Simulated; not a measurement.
Fe2Si, space group P4/mmm: site moment.

Computed with an electronic-structure code: PBEsol; plane-wave spin-polarised DFT, collinear, default PAW files, self-consistent single point. Run with cutoff 420 eV, 12×6×4 k-mesh, Fermi-Dirac occupations, smearing width 0.15 eV, search for lower states off, initial order antiferro q=(0,1/2,0) +--++-+-, supercell matrix ([1, 0, 0], [0, 2, 0], [0, 0, 1]), start orbitals atoms, PAW set soft 2, starting moments 2.8 -2.8 -2.8 2.8 2.8 -2.8 2.8 -2.8 0 0 0 0 μB. Functional: PBEsol. The state is antiferromagnetic and need not be the lowest. Moments collapse or turn in other orders of this system. The cell is a computed entry of a database, at its computed volume; whether it is the phase that this substance takes at low temperature was not checked, so the results belong to this structure alone. The program's own search for lower states was off in the run that this rests on.

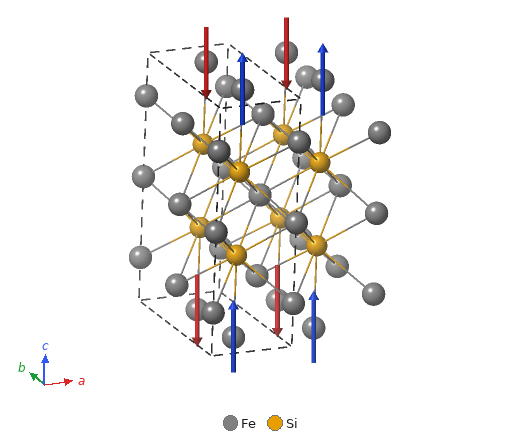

Site moment as arrows, the longest 2.55 μB. Up and down stand for the sign. Arrows give size and sign along the axis of quantisation, drawn up and down the page. The two directions have two colours. 2×1×1 cells are drawn. Some periodic images of atoms are drawn too.

Q: What are the main numbers here, and why do they look so?

Opposed moments of equal size cancel, so the cell has no net moment. Symmetry leaves 4 kinds of site among the 12 atoms, and equivalent atoms carry values of equal size. Of the site moment by atom, the largest in size is 2.55 μB, on Fe7.

Site moment by atom:

| atom | site moment (μB) |
| --- | --- |
| Fe1 | 0.00 |
| Fe2 | 0.00 |
| Fe3 | 0.00 |
| Fe4 | 0.00 |
| Fe5 | 0.00 |
| Fe6 | 0.00 |
| Fe7 | 2.55 |
| Fe8 | -2.55 |
| Si9 | 0.00 |
| Si10 | 0.00 |
| Si11 | 0.00 |
| Si12 | 0.00 |

Measured cost: 4.6 min on 4 threads of AMD EPYC 7571, shared host (SCF, PBEsol, spin-polarised, Fe2Si, 12 atoms, k-mesh 12×6×4, cutoff 420 eV).

[Hosts, paths, dates, database ids (printed as entryN), source tags and the programs' standing remarks are cut or masked in the printed files.]

[Where a cell is said to come from a database of computed structures, the database is the Materials Project.]
